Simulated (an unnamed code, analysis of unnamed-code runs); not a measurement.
# Li2ZnCl4 (Fd-3m): H_i (bond centre, by Cl), q = 0

How does the lattice of Li2ZnCl4 (Fd-3m) respond to H_i (bond centre, by Cl) at charge 0, and which states lie at the filling edge? The model is a cell of 56 host atoms with 1 H put in.

Method: plane-wave PAW DFT, PBEsol; relaxation and single points of a defect supercell, in the unnamed code.

### Step 1. The starting structure

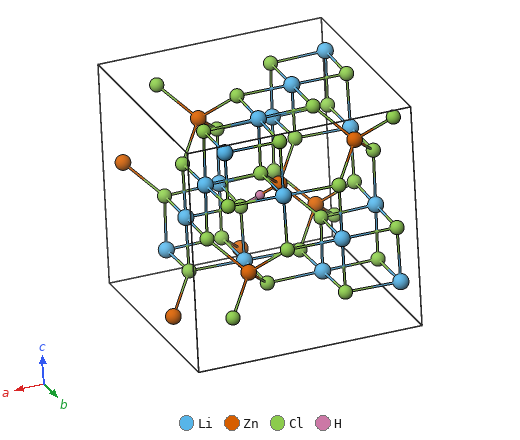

Start, viewed from a free direction; lithium blue, zinc orange, chlorine green, hydrogen pink.

The cell holds 57 atoms: 16 Li, 8 Zn, 32 Cl and 1 H. Its edges and angles: a = 10.232 Å, b = 10.232 Å, c = 10.232 Å, α = 90.0°, β = 90.0°, γ = 90.0°. It derives from Li2ZnCl4 (space group Fd-3m). Nearest the centre at fractional (0.314, 0.686, 0.686): H57 at 0.00 Å, Zn22 at 1.14 Å, Cl26 at 1.14 Å, Cl50 at 2.86 Å, Cl54 at 2.86 Å, Cl34 at 2.86 Å, Li1 at 3.30 Å, Li6 at 3.30 Å.

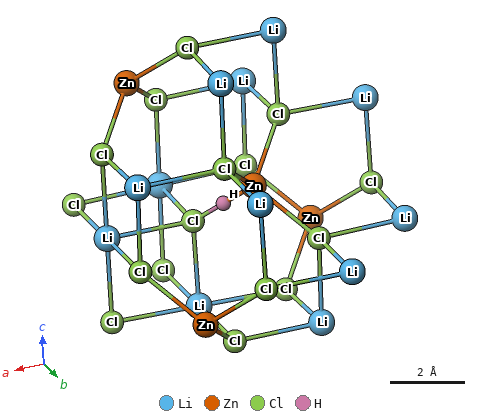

The atoms within 5 Å of the centre.

Screening for the image-charge correction: ε∞ = 3.24, ε0 = 8.04, from a response run on this crystal (DFPT, PBEsol) at that run's own cell.

The cell's shortest repeat is 10.2 Å.

The run is spin-polarised, with the moment locked to 1 μB.

### Step 2. Geometry, PBEsol

Each atom starts 0.05 Å or so off its site in a random direction: a symmetric start keeps its symmetry, and would miss off-centre moves and Jahn–Teller distortions. Forces are taken at the zone centre alone. The electron count is odd, so at least one spin is unpaired; this run locks the moment at 1 μB.

File q0_M1.relax_smeared/input.yaml:

```yaml
crystal:
  lattice:
    - [10.23227833, 0.0, 0.0]
    - [0.0, 10.23227833, 0.0]
    - [0.0, 0.0, 10.23227833]
  atoms:
    - { symbol: Li, position: [0.375, 0.375, 0.625] }
    - { symbol: Li, position: [0.375, 0.875, 0.125] }
    - { symbol: Li, position: [0.875, 0.375, 0.125] }
    - { symbol: Li, position: [0.875, 0.875, 0.625] }
    - { symbol: Li, position: [0.375, 0.125, 0.875] }
    - { symbol: Li, position: [0.375, 0.625, 0.375] }
    - { symbol: Li, position: [0.875, 0.125, 0.375] }
    - { symbol: Li, position: [0.875, 0.625, 0.875] }
    - { symbol: Li, position: [0.125, 0.125, 0.625] }
    - { symbol: Li, position: [0.125, 0.625, 0.125] }
    - { symbol: Li, position: [0.625, 0.125, 0.125] }
    - { symbol: Li, position: [0.625, 0.625, 0.625] }
    - { symbol: Li, position: [0.125, 0.375, 0.875] }
    - { symbol: Li, position: [0.125, 0.875, 0.375] }
    - { symbol: Li, position: [0.625, 0.375, 0.375] }
    - { symbol: Li, position: [0.625, 0.875, 0.875] }
    - { symbol: Zn, position: [0.0, 0.0, 0.0] }
    - { symbol: Zn, position: [0.0, 0.5, 0.5] }
    - { symbol: Zn, position: [0.5, 0.0, 0.5] }
    - { symbol: Zn, position: [0.5, 0.5, 0.0] }
    - { symbol: Zn, position: [0.25, 0.25, 0.25] }
    - { symbol: Zn, position: [0.25, 0.75, 0.75] }
    - { symbol: Zn, position: [0.75, 0.25, 0.75] }
    - { symbol: Zn, position: [0.75, 0.75, 0.25] }
    - { symbol: Cl, position: [0.37837204, 0.12162796, 0.12162796] }
    - { symbol: Cl, position: [0.37837204, 0.62162796, 0.62162796] }
    - { symbol: Cl, position: [0.87837204, 0.12162796, 0.62162796] }
    - { symbol: Cl, position: [0.87837204, 0.62162796, 0.12162796] }
    - { symbol: Cl, position: [0.37162796, 0.37162796, 0.87162796] }
    - { symbol: Cl, position: [0.37162796, 0.87162796, 0.37162796] }
    - { symbol: Cl, position: [0.87162796, 0.37162796, 0.37162796] }
    - { symbol: Cl, position: [0.87162796, 0.87162796, 0.87162796] }
    - { symbol: Cl, position: [0.37837204, 0.37837204, 0.37837204] }
    - { symbol: Cl, position: [0.37837204, 0.87837204, 0.87837204] }
    - { symbol: Cl, position: [0.87837204, 0.37837204, 0.87837204] }
    - { symbol: Cl, position: [0.87837204, 0.87837204, 0.37837204] }
    - { symbol: Cl, position: [0.37162796, 0.12837204, 0.62837204] }
    - { symbol: Cl, position: [0.37162796, 0.62837204, 0.12837204] }
    - { symbol: Cl, position: [0.87162796, 0.12837204, 0.12837204] }
    - { symbol: Cl, position: [0.87162796, 0.62837204, 0.62837204] }
    - { symbol: Cl, position: [0.12837204, 0.37162796, 0.62837204] }
    - { symbol: Cl, position: [0.12837204, 0.87162796, 0.12837204] }
    - { symbol: Cl, position: [0.62837204, 0.37162796, 0.12837204] }
    - { symbol: Cl, position: [0.62837204, 0.87162796, 0.62837204] }
    - { symbol: Cl, position: [0.12837204, 0.12837204, 0.87162796] }
    - { symbol: Cl, position: [0.12837204, 0.62837204, 0.37162796] }
    - { symbol: Cl, position: [0.62837204, 0.12837204, 0.37162796] }
    - { symbol: Cl, position: [0.62837204, 0.62837204, 0.87162796] }
    - { symbol: Cl, position: [0.12162796, 0.37837204, 0.12162796] }
    - { symbol: Cl, position: [0.12162796, 0.87837204, 0.62162796] }
    - { symbol: Cl, position: [0.62162796, 0.37837204, 0.62162796] }
    - { symbol: Cl, position: [0.62162796, 0.87837204, 0.12162796] }
    - { symbol: Cl, position: [0.12162796, 0.12162796, 0.37837204] }
    - { symbol: Cl, position: [0.12162796, 0.62162796, 0.87837204] }
    - { symbol: Cl, position: [0.62162796, 0.12162796, 0.87837204] }
    - { symbol: Cl, position: [0.62162796, 0.62162796, 0.37837204] }
    - { symbol: H, position: [0.314138, 0.685862, 0.685862] }
  host:
    repeats: [1, 1, 1]
    atoms:
      - { symbol: Li, position: [0.375, 0.375, 0.625] }
      - { symbol: Li, position: [0.375, 0.875, 0.125] }
      # ... 54 more atoms of the perfect host
basis:
  ecutwfc: 420
  xc_grid: 2
hamiltonian:
  xc: pbesol
  pseudopotentials: { kind: paw, paw: { folder: soft_1 }, xc_functional: pbe }
kpoints:
  mp_grid: { grid: [1, 1, 1] }
magnetization:
  spin_polarized: true
  initial_magnetization: 1
  spin_locking: { lock_magnetization: hard }
scf:
  occupations: { method: fermi_dirac, width: 0.01 }
  max_iter: 100
output:
  forces: true
  charged_corrections:
    epsilon: 3.24
    static_epsilon: 8.04
    defect_position: [0.314138, 0.685862, 0.685862]
relax:
  f_tol: 0.01
  max_steps: 80
  random_displacement: { amplitude: 0.05, seed: 4229 }
checkpoint:
  write: "../q0_M1.relax_smeared.run"
  compress: false
  write_wavefunctions: true
  write_every: 100000
```

The run is started by

```bash
$ dft run input.yaml --threads 4 --pin off --max-ram 7536MiB --backend cpu --events-out ev --progress --plain --runs-dir out
```

Numbers of over 12 decimals in the logs are rounded to 6 here.

The log of the run:

```text
[... repeated set-up lines and file paths are left out, and long positions are rounded to six places ...]
Engine: dft, aarch64-unknown-linux-gnu
Pseudopotentials: kind: paw
Pseudopotential: Li, paw, valence charge 3, recommended cutoff 420 eV (normal), soft_1/Li.paw
Pseudopotential: Zn, paw, valence charge 12, recommended cutoff 420 eV (normal), soft_1/Zn.paw
Pseudopotential: Cl, paw, valence charge 7, recommended cutoff 420 eV (normal), soft_1/Cl.paw
Pseudopotential: H, paw, valence charge 1, recommended cutoff 420 eV (normal), soft_1/H.paw
Functional definition: PBEsol
  exchange = pbesol_x
  correlation = pbesol_c
Crystal: 57 atoms, lattice volume = 1071.315 Å³
Basis set: ecut = 420 eV, 20863 PW (Γ), exchange–correlation on 144×144×144 points (8 copies of the dense FFT grid, shifted against one another)
Bands: 242, of which v1, the nominal top of the filled ones, is band 185 counted from 1 (184 counted from 0)
Symmetry: 1 space group operations
k-points: 1
Non-local potential: Li, projectors of the file, l = 0: 3, l = 1: 2, l = 2: 1
Non-local potential: Zn, projectors of the file, l = 0: 2, l = 1: 2, l = 2: 3, l = 3: 1
Non-local potential: Cl, projectors of the file, l = 0: 2, l = 1: 2, l = 2: 1
Non-local potential: H, projectors of the file, l = 0: 2, l = 1: 1
PAW form: soft (Blöchl's): semilocal exchange-correlation on the pseudo side does not see the compensation charge
PAW frozen core: Zn, regenerated for the run's functional, and the local potential with it (the file was generated under x = pbe(κ = 0.804, μ = 0.219515), c = pbe(β = 0.066725))
PAW frozen core: Cl, regenerated for the run's functional, and the local potential with it (the file was generated under x = pbe(κ = 0.804, μ = 0.219515), c = pbe(β = 0.066725))
PAW one-centre angular grid: Li, 110 points (default); XC on 64 Gauss nodes
PAW one-centre angular grid: Zn, 590 points (default); XC on 64 Gauss nodes
PAW one-centre angular grid: Cl, 110 points (default); XC on 64 Gauss nodes
PAW one-centre angular grid: H, 110 points (default); XC on 64 Gauss nodes
Initial density: superposition of atomic densities (chi_scale 0.1, normalization cell, long waves kept (reshape's long-wave potential 0.14 eV rms))
Starting moments: Σ|m| = 1 μB on 57 of 57 sites
Initial wavefunctions: pseudopotential atomic-orbital guess
Functional: x = pbesol(κ = 0.804, μ = 0.123457), c = pbesol(β = 0.046)
SCF iter   1: F=—  HF=-63551.235643 eV  |F-HF|=—  |Δ(HF+E_count)|=         —  Δρ=4.32e-2 (↑4.19e-2 ↓4.32e-2)  dr2=4.97e1  dr2_m=6.15e-2  M=1.000 μB ∫|m|=1.018 μB  β_m=0.30  ethr=3.10e-3  ⟨swp⟩=8.0  Hψ=2800  notcnv=0  defer=84
preconditioner: auto → Resta (q_TF=auto, 2.284 Å⁻¹)  ε∞=3.3  [insulator: Δε(μ)=0.791 eV  Ē_g=13.773 eV  σ=0.010 eV  W_gap=1.00  n_scr=202 (ndim 8)  ℏωp=20.8 eV  f_vac=0.000  D(μ)=0.00/eV (n_scr^D=0)  ε∞_Penn≈3.3]
spin=Collinear: Resta preconditioning applied to the charge; magnetization (m = ρ↑ − ρ↓) channel mixes plain (no charge-response kernel on spin).
SCF iter   2: F=—  HF=-63537.512819 eV  |F-HF|=—  |Δ(HF+E_count)|=    1.37e1  Δρ=2.00e-2 (↑1.91e-2 ↓2.00e-2)  dr2=1.22e1  dr2_m=3.56e-2  M=1.000 μB ∫|m|=1.023 μB  β_m=0.41  ethr=3.10e-3  ⟨swp⟩=3.0  Hψ=1054  notcnv=0  defer=100
SCF iter   3: F=—  HF=-63533.538880 eV  |F-HF|=—  |Δ(HF+E_count)|=    3.97e0  Δρ=5.10e-3 (↑4.84e-3 ↓5.10e-3)  dr2=1.18e0  dr2_m=8.29e-3  M=1.000 μB ∫|m|=1.058 μB  β_m=0.54  ethr=3.10e-3  ⟨swp⟩=3.0  Hψ=905  notcnv=0  defer=100
SCF iter   4: F=—  HF=-63533.431387 eV  |F-HF|=—  |Δ(HF+E_count)|=   1.07e-1  Δρ=2.04e-3 (↑2.04e-3 ↓1.84e-3)  dr2=1.57e-1  dr2_m=1.28e-3  M=1.000 μB ∫|m|=1.064 μB  β_m=0.77  ethr=3.19e-4  ⟨swp⟩=3.0  Hψ=1196  notcnv=0  defer=100
SCF iter   5: F=—  HF=-63533.547365 eV  |F-HF|=—  |Δ(HF+E_count)|=   1.16e-1  Δρ=1.08e-3 (↑8.73e-4 ↓1.08e-3)  dr2=2.37e-2  dr2_m=1.62e-4  M=1.000 μB ∫|m|=1.078 μB  β_m=0.75  ethr=4.24e-5  ⟨swp⟩=3.0  Hψ=1023  notcnv=0  defer=100
SCF iter   6: F=—  HF=-63533.544746 eV  |F-HF|=—  |Δ(HF+E_count)|=   2.62e-3  Δρ=4.32e-4 (↑4.32e-4 ↓4.19e-4)  dr2=4.31e-3  dr2_m=4.50e-5  M=1.000 μB ∫|m|=1.077 μB  β_m=0.63  ethr=6.41e-6  ⟨swp⟩=3.0  Hψ=960  notcnv=0  defer=100
SCF iter   7: F=—  HF=-63533.543748 eV  |F-HF|=—  |Δ(HF+E_count)|=   9.98e-4  Δρ=2.03e-4 (↑2.03e-4 ↓1.36e-4)  dr2=6.75e-4  dr2_m=1.54e-5  M=1.000 μB ∫|m|=1.077 μB  β_m=0.76  ethr=1.17e-6  ⟨swp⟩=3.0  Hψ=1097  notcnv=0  defer=100
SCF iter   8: F=—  HF=-63533.545038 eV  |F-HF|=—  |Δ(HF+E_count)|=   1.29e-3  Δρ=4.41e-5 (↑3.58e-5 ↓4.41e-5)  dr2=5.16e-5  dr2_m=6.47e-7  M=1.000 μB ∫|m|=1.075 μB  β_m=0.77  ethr=1.83e-7  ⟨swp⟩=3.0  Hψ=694  notcnv=0  defer=100
SCF iter   9: F=—  HF=-63533.545095 eV  |F-HF|=—  |Δ(HF+E_count)|=   5.65e-5  Δρ=2.29e-5 (↑2.29e-5 ↓2.24e-5)  dr2=1.28e-5  dr2_m=2.01e-8  M=1.000 μB ∫|m|=1.075 μB  β_m=0.65  ethr=1.40e-8  ⟨swp⟩=3.0  Hψ=805  notcnv=0  defer=100
SCF iter  10: F=—  HF=-63533.545093 eV  |F-HF|=—  |Δ(HF+E_count)|=   1.46e-6  Δρ=6.17e-6 (↑6.11e-6 ↓6.17e-6)  dr2=1.37e-6  dr2_m=1.76e-8  M=1.000 μB ∫|m|=1.075 μB  β_m=0.69  ethr=6.78e-10  ⟨swp⟩=4.0  Hψ=1834  notcnv=0
SCF iter  11: F=-63533.545095 eV  HF=-63533.545095 eV  |F-HF|=2.65e-7  |Δ(HF+E_count)|=   1.86e-6  Δρ=1.91e-6 (↑1.90e-6 ↓1.91e-6)  dr2=1.63e-7  dr2_m=2.77e-9  M=1.000 μB ∫|m|=1.075 μB  ethr=3.71e-10  ⟨swp⟩=4.0  Hψ=1314  notcnv=0
SCF 1 converged in 11 iterations: F = -63533.545095 eV  dr2 = 1.63e-7
  greatest PAW one-centre occupation: 1.000 electrons in one spin orbital (limit 2), on the Li atom at site 8 (counted from 0), in its partial waves of l = 0
relax step   1: F+E_penalty+E_count = -63533.54509533 eV  Δ(F+E_penalty+E_count) = +0.000e0 eV  max|allowed force component| = 1.329e1 eV/Å  Δτ_max = 0.0000 Å  (11 SCF iters, dr2 threshold 2.50e-6 eV, accepted)
[... the SCF cycles and remarks between the steps are left out from here to the last step ...]
relax step   2: F+E_penalty+E_count = -63537.32771965 eV  Δ(F+E_penalty+E_count) = -3.783e0 eV  max|allowed force component| = 6.087e0 eV/Å  Δτ_max = 0.1845 Å  (6 SCF iters, dr2 threshold 1.00e-4 eV, accepted)
relax step   3: F+E_penalty+E_count = -63539.21872148 eV  Δ(F+E_penalty+E_count) = -1.891e0 eV  max|allowed force component| = 2.181e0 eV/Å  Δτ_max = 0.1947 Å  (6 SCF iters, dr2 threshold 1.00e-4 eV, accepted)
relax step   4: F+E_penalty+E_count = -63539.74801785 eV  Δ(F+E_penalty+E_count) = -5.293e-1 eV  max|allowed force component| = 4.259e-1 eV/Å  Δτ_max = 0.2000 Å  (6 SCF iters, dr2 threshold 1.00e-4 eV, accepted)
relax step   5: F+E_penalty+E_count = -63539.79164517 eV  Δ(F+E_penalty+E_count) = -4.363e-2 eV  max|allowed force component| = 5.518e-2 eV/Å  Δτ_max = 0.0907 Å  (7 SCF iters, dr2 threshold 1.13e-5 eV, accepted)
relax step   6: F+E_penalty+E_count = -63539.79314355 eV  Δ(F+E_penalty+E_count) = -1.498e-3 eV  max|allowed force component| = 1.816e-2 eV/Å  Δτ_max = 0.0175 Å  (7 SCF iters, dr2 threshold 1.90e-7 eV, accepted)
SCF iter   1: F=—  HF=-63539.792337 eV  |F-HF|=—  |Δ(HF+E_count)|=         —  Δρ=8.45e-5 (↑8.45e-5 ↓7.11e-5)  dr2=1.40e-4  dr2_m=9.61e-6  M=1.000 μB ∫|m|=1.061 μB  β_m=0.30  ethr=3.26e-7  ⟨swp⟩=6.5  Hψ=1507  notcnv=0  defer=98
SCF iter   2: F=—  HF=-63539.792339 eV  |F-HF|=—  |Δ(HF+E_count)|=   1.48e-6  Δρ=6.02e-5 (↑6.02e-5 ↓5.01e-5)  dr2=6.76e-5  dr2_m=4.97e-6  M=1.000 μB ∫|m|=1.061 μB  β_m=0.64  ethr=3.80e-8  ⟨swp⟩=2.0  Hψ=654  notcnv=0  defer=98
SCF iter   3: F=—  HF=-63539.793250 eV  |F-HF|=—  |Δ(HF+E_count)|=   9.11e-4  Δρ=8.95e-6 (↑8.39e-6 ↓8.95e-6)  dr2=2.50e-6  dr2_m=4.30e-8  M=1.000 μB ∫|m|=1.061 μB  β_m=0.62  ethr=1.83e-8  ⟨swp⟩=2.0  Hψ=721  notcnv=0  defer=98
SCF iter   4: F=—  HF=-63539.793249 eV  |F-HF|=—  |Δ(HF+E_count)|=   4.92e-7  Δρ=4.68e-6 (↑4.68e-6 ↓4.31e-6)  dr2=7.58e-7  dr2_m=7.23e-9  M=1.000 μB ∫|m|=1.061 μB  β_m=0.63  ethr=6.76e-10  ⟨swp⟩=2.5  Hψ=660  notcnv=0  defer=98
SCF iter   5: F=—  HF=-63539.793249 eV  |F-HF|=—  |Δ(HF+E_count)|=   1.51e-7  Δρ=1.57e-6 (↑1.57e-6 ↓1.52e-6)  dr2=1.26e-7  dr2_m=1.72e-9  M=1.000 μB ∫|m|=1.061 μB  β_m=0.70  ethr=2.05e-10  ⟨swp⟩=2.0  Hψ=648  notcnv=0  defer=98
SCF iter   6: F=-63539.793249 eV  HF=-63539.793249 eV  |F-HF|=3.06e-10  |Δ(HF+E_count)|=   3.19e-9  Δρ=5.01e-7 (↑4.58e-7 ↓5.01e-7)  dr2=1.32e-8  dr2_m=1.61e-10  M=1.000 μB ∫|m|=1.061 μB  ethr=2.71e-11  ⟨swp⟩=4.0  Hψ=1352  notcnv=0
SCF 7 converged in 6 iterations: F = -63539.793249 eV  dr2 = 1.32e-8
relax step   7: F+E_penalty+E_count = -63539.79324903 eV  Δ(F+E_penalty+E_count) = -1.055e-4 eV  max|allowed force component| = 3.251e-3 eV/Å  Δτ_max = 0.0063 Å  (6 SCF iters, accepted)
NSCF: frozen V_eff on 1 k-points
the band table was solved once a step of the walk had ended and its energy, with any forces and stress, was formed, with the checks that follow a solve (2436 applications of the Hamiltonian). They found nothing against the state; [...]
SCF converged after 6 iterations
Stability checked in part: among states of this total moment the steps that led to this state did not find it unstable. No probe was made; neither looks for a lower state of another moment (fixed_total_moment; see scf.lower_state_search)
Magnetization: 1.0000 μB (185.0000 up, 184.0000 down)
Absolute magnetization: 1.0709 μB (∫|ρ↑−ρ↓|, with the PAW one-centre terms)
Spin contamination: 0.0015 ħ² per cell (⟨S²⟩ above its minimum at these occupations)
Per-site moments (μB) at R_I (Å): [(0.00123396, 0.989954), (0.00119585, 1.016859), (0.000152144, 1.036335), [... 54 left out ...]
Free energy (F): -63539.793249 eV
Harris-Foulkes:  -63539.793249 eV  (|F-HF|=3.06e-10)
Internal energy: -63539.793249 eV  (E = F + TS)
E sigma→0 (E₀):  -63539.793249 eV
Fermi energy:    4.761648 (↑ 5.400195, ↓ 3.659219) eV
--- Per-component energies (eV) ---
  E_band       = -2108.136170
  E_kinetic    = 6348.905818
  E_local      = -28128.764770  (includes V_loc(G=0)·N_el)
  E_nonlocal   = 7293.063141
  E_hartree    = 10224.618567
  E_xc         = -4180.002255
  E_vxc        = -4324.180709  (∫ρ·V_xc dr)
  E_paw        = -35790.470646  (= ΣΔE_a)
  E_vpaw       = -3746.404121  (= ΣTr[D̂ρ^β])
  E_aug_tail   = 0.004765  (compensation charges beyond the density's cutoff)
  E_ewald      = -19316.036545
  E_core_change = 8.888677  (= ΣΔE_core)
  E_smearing   = -0.000000  (= −TS)
  E_closure    = 0.000000  (closes the sum)
  Σ components = -63539.793249   (vs F -63539.793249, Δ=0.00e0)
--- Forces (eV/Å), atoms counted from 1 ---
  atom   1  Li    -0.00015793    -0.00013962     0.00002212
  atom   2  Li     0.00014183     0.00035307    -0.00070349
  [... 3 atoms left out ...]
  atom   6  Li     0.00013648     0.00012039    -0.00036048
  [... 5 atoms left out ...]
  atom  12  Li     0.00066858     0.00004538     0.00002850
  [... 9 atoms left out ...]
  atom  22  Zn    -0.00061428     0.00015585     0.00000656
  [... 3 atoms left out ...]
  atom  26  Cl     0.00163785    -0.00195508    -0.00195768
  [... 7 atoms left out ...]
  atom  34  Cl     0.00325138     0.00134983     0.00138193
  [... 11 atoms left out ...]
  atom  46  Cl     0.00033211    -0.00016031     0.00029357
  [... 3 atoms left out ...]
  atom  50  Cl    -0.00075095     0.00049832    -0.00237454
  [... 3 atoms left out ...]
  atom  54  Cl    -0.00076260    -0.00252580     0.00075889
  [... 2 atoms left out ...]
  atom  57  H     -0.00131058     0.00153966     0.00153648
  max |Σ_I F_I| component: 3.13e-5 eV/Å
--- Band table (eV) ---
  k-point 0 ↑: bands = ["-40.6883", "-40.6790", "-40.6788", "-40.6786", [... 234 left out ...] "11.9896", "11.9899", "12.0706", "12.0706"]
  k-point 0 ↓: bands = ["-40.6883", "-40.6789", "-40.6787", "-40.6785", [... 234 left out ...] "12.0219", "12.0223", "12.0779", "12.0779"]
--- Relaxed structure (7 steps of the walk, 7 accepted, 0 SCFs on fresh bases) ---
  F+E_penalty+E_count = -63539.79324903 eV   max|allowed force component| = 3.251e-3 eV/Å
  atoms:
    - { symbol: Li, position: [0.381810, 0.359761, 0.618120] }
    - { symbol: Li, position: [0.374734, 0.878520, 0.130716] }
    [... 3 atoms left out ...]
    - { symbol: Li, position: [0.381759, 0.618019, 0.359892] }
    [... 5 atoms left out ...]
    - { symbol: Li, position: [0.640041, 0.618068, 0.618140] }
    [... 9 atoms left out ...]
    - { symbol: Zn, position: [0.222863, 0.776933, 0.777017] }
    [... 3 atoms left out ...]
    - { symbol: Cl, position: [0.408604, 0.591221, 0.591332] }
    [... 7 atoms left out ...]
    - { symbol: Cl, position: [0.376261, 0.889977, 0.890078] }
    [... 11 atoms left out ...]
    - { symbol: Cl, position: [0.131455, 0.629293, 0.374147] }
    [... 3 atoms left out ...]
    - { symbol: Cl, position: [0.109804, 0.890042, 0.623645] }
    [... 3 atoms left out ...]
    - { symbol: Cl, position: [0.109809, 0.623552, 0.890117] }
    [... 2 atoms left out ...]
    - { symbol: H, position: [0.319266, 0.680443, 0.680527] }
```

Run time: 2.5 min. Hardware: 4 threads of Arm Neoverse N1, shared host; peak memory 1.7 GiB; 9.8 min of CPU time.

(Part 1 of 2 ends here.)

[Logs are printed without paths, hosts, clocks, repeated set-up lines and the standing remarks that a program may print on its own settings, such as how far it seeks lower states.]

[Hosts, paths, dates, database ids (printed as entryN), source tags and the programs' standing remarks are cut or masked in the printed files.]

[A defect's name tells the site on which it was built; relaxed atoms can leave that site.]

[For some hosts the program warned that the k-mesh of the response run may be too coarse for force constants and the static dielectric constant; such warnings are not shown here.]
